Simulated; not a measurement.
**CH5BClFSSi: inputs that go wrong**

2 inputs were typed for CH5BClFSSi. Each is run as it stands; the log then has to tell whether the result can be used.

Method: the settings change from run to run; program: unnamed code, Gaussian basis.

### 1 The geometry

The geometry comes from an earlier relaxation with PBE0-D4 in a triple-zeta def2 set; it is a stationary point, not always the lowest conformer.

SMILES `BCS[SiH](F)Cl`, 11 atoms, charge 0, spin multiplicity 1.

Atoms are counted from 1 here; the program's logs count them from 0.

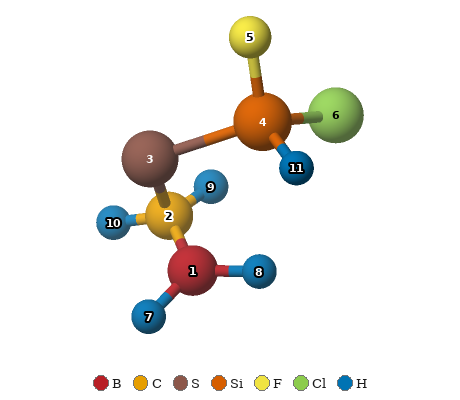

The geometry (boron red, carbon amber, sulfur brown, silicon orange, fluorine yellow, chlorine green, hydrogen blue); atoms are numbered from 1 in the order of the file.

### 2 Try 1

The input, in.yaml:

```yaml
crystal:
  periodic: [false, false, false]
  atoms:
    - {symbol: B, position_ang: [0.197285, -1.460042, -0.011943]}
    - {symbol: C, position_ang: [1.131960, -0.482358, 0.753330]}
    - {symbol: S, position_ang: [0.931932, 0.348715, -0.720747]}
    - {symbol: Si, position_ang: [-0.863784, 1.027553, -0.688938]}
    - {symbol: F, position_ang: [-0.835037, 2.440108, -1.138968]}
    - {symbol: Cl, position_ang: [-1.117581, 1.274890, 1.248466]}
    - {symbol: H, position_ang: [0.720345, -2.110880, -0.385879]}
    - {symbol: H, position_ang: [-0.604966, -1.342163, 0.043002]}
    - {symbol: H, position_ang: [0.658133, 0.066573, 1.508476]}
    - {symbol: H, position_ang: [2.113894, -0.752124, 0.938193]}
    - {symbol: H, position_ang: [-1.740270, 0.302023, -1.178602]}
basis:
  gaussian: {orbitals: def2-mTZVP}
hamiltonian: {xc: {name: BHLYP}}
relax: {f_tol: 0.001, max_steps: 3}
```

Command:

```console
dft run in.yaml --threads 4 --pin off --events-out ev --progress --plain --max-ram 10444MiB
```

Output:

```text
Functional definition: BHLYP
  name "BHLYP"
  cite "Becke, J. Chem. Phys. 98, 1372 (1993) doi:10.1063/1.464304"
  cite "Becke, Phys. Rev. A 38, 3098 (1988) doi:10.1103/PhysRevA.38.3098"
  cite "Lee, Yang & Parr, Phys. Rev. B 37, 785 (1988) doi:10.1103/PhysRevB.37.785"
  parameter a = 0.5
  exchange = (1 - a)*b88_x + a*exact_x
  correlation = lyp_c
1356 factors; integrals over basis functions are off by at most 5.5e-4 eV
mean field evaluation 1: about -35735.8281 eV, gradient 5.6e1 eV
mean field evaluation 2: about -35736.4801 eV, gradient 5.5e1 eV
mean field evaluation 4: about -35742.8752 eV, gradient 1.7e0 eV
mean field evaluation 8: about -35743.0480 eV, gradient 1.9e-1 eV
mean field evaluation 16: about -35743.0481 eV, gradient 1.3e-4 eV
mean field -35743.04812390 eV, -1313.5327910452 hartree, gradient 9.0e-6 eV, S^2 0.000000; 0 other end points of the search recorded, 0 dependent functions left out
the calculation of the forces begins
reference -35743.04830981 eV, -1313.5327978773 hartree; 36, 36 occupied and 102, 102 virtual orbitals, 1356 factors
relax step   1: F+E_penalty+E_count = -35743.04812390 eV  Δ(F+E_penalty+E_count) = +0.000e0 eV  max|allowed force component| = 2.558e1 eV/Å  Δτ_max = 0.0000 Å  (30 SCF iters, accepted)
these checks for a lower state are left out or cut short: starts, cluster_reference, orbital_swaps, neighbouring_geometries, increment
1356 factors; integrals over basis functions are off by at most 8.0e-4 eV
mean field -35749.42073108 eV, -1313.7669800396 hartree, gradient 1.2e-5 eV, S^2 0.000000; 0 other end points of the search recorded, 0 dependent functions left out
the calculation of the forces begins
reference -35749.42092173 eV, -1313.7669870459 hartree; 36, 36 occupied and 102, 102 virtual orbitals, 1356 factors
relax step   2: F+E_penalty+E_count = -35749.42073108 eV  Δ(F+E_penalty+E_count) = -6.373e0 eV  max|allowed force component| = 4.303e0 eV/Å  Δτ_max = 0.1909 Å  (31 SCF iters, accepted)
these checks for a lower state are left out or cut short: starts, cluster_reference, orbital_swaps, neighbouring_geometries, increment
1356 factors; integrals over basis functions are off by at most 8.8e-4 eV
mean field evaluation 32: about -35750.4416 eV, gradient 1.6e-5 eV
mean field -35750.44160310 eV, -1313.8044963942 hartree, gradient 1.9e-5 eV, S^2 0.000000; 0 other end points of the search recorded, 0 dependent functions left out
the calculation of the forces begins
reference -35750.44179844 eV, -1313.8045035730 hartree; 36, 36 occupied and 102, 102 virtual orbitals, 1356 factors
relax step   3: F+E_penalty+E_count = -35750.44160310 eV  Δ(F+E_penalty+E_count) = -1.021e0 eV  max|allowed force component| = 1.487e0 eV/Å  Δτ_max = 0.1991 Å  (32 SCF iters, accepted)
Error: geometry relaxation did not converge after 3 steps: max|allowed force component| = 1.49e0 eV/Å (threshold 1.0e-3). Raise `relax.max_steps` over both its present limit and 3, loosen `relax.f_tol`, or start from a geometry closer to equilibrium. Where this run's directory can be resumed (`checkpoint.write`), a resume goes on for up to `relax.max_steps` more
```

Wall time 10 s (4 threads of Arm Neoverse V1, shared host).

Diagnosis: The run did not converge. The relaxation is allowed too few steps for its threshold. The start was also shaken off the relaxed geometry, so there is far to go. Its coordinates are also moved off the relaxed structure. Fix: raise relax.max_steps.

### 3 Try 2

The input, in.yaml:

```yaml
crystal:
  periodic: [true, true, true]
  atoms:
    - {symbol: B, position_ang: [0.265232, -1.450940, -0.005088]}
    - {symbol: C, position_ang: [1.192756, -0.524882, 0.820641]}
    - {symbol: S, position_ang: [0.996078, 0.361720, -0.799836]}
    - {symbol: Si, position_ang: [-0.952020, 1.232810, -0.635286]}
    - {symbol: F, position_ang: [-0.824406, 2.641711, -1.358539]}
    - {symbol: Cl, position_ang: [-1.480216, 1.555888, 1.298754]}
    - {symbol: H, position_ang: [0.707548, -2.357000, -0.643564]}
    - {symbol: H, position_ang: [-0.923285, -1.331245, 0.136592]}
    - {symbol: H, position_ang: [0.828299, 0.088589, 1.637877]}
    - {symbol: H, position_ang: [2.253139, -0.750464, 0.904122]}
    - {symbol: H, position_ang: [-1.997926, 0.476812, -1.335076]}
basis:
  gaussian: {orbitals: def2-SVP}
hamiltonian: {xc: {name: B3LYP}, dispersion: d3bj}
output: {forces: true}
```

The command is unchanged.

Output:

```text
Error: YAML parse error: error: line 2 column 3: crystal: missing field `lattice` (a structure is typed as `lattice` and `atoms`, a molecule's as `atoms` in Å alone, or read from a run's directory, `checkpoint`)
 --> <input>:2:3
  |
1 | crystal:
2 |   periodic: [true, true, true]
  |   ^ crystal: missing field `lattice` (a structure is typed as `lattice` and `atoms`, a molecule's as `atoms` in Å alone, or read from a run's directory, `checkpoint`)
3 |   atoms:
4 |     - {symbol: B, position_ang: [0.265232, -1.450940, -0.005088]}
  |
```

It took 0.05 s on 4 threads of Arm Neoverse V1, shared host.

Diagnosis: The program refused the input. The molecule is marked periodic without a cell. Cure: set periodic to false, or give a lattice.

### 4 How the tries ended

```csv
try,level,ended,cause,time
1,BHLYP/def2-mTZVP,not converged,the relaxation is allowed too few steps for its threshold,10 s
2,B3LYP/def2-SVP,refused,the molecule is marked periodic without a cell,0.05 s
```

1 not converged, 1 refused. A refusal costs next to no computing time.
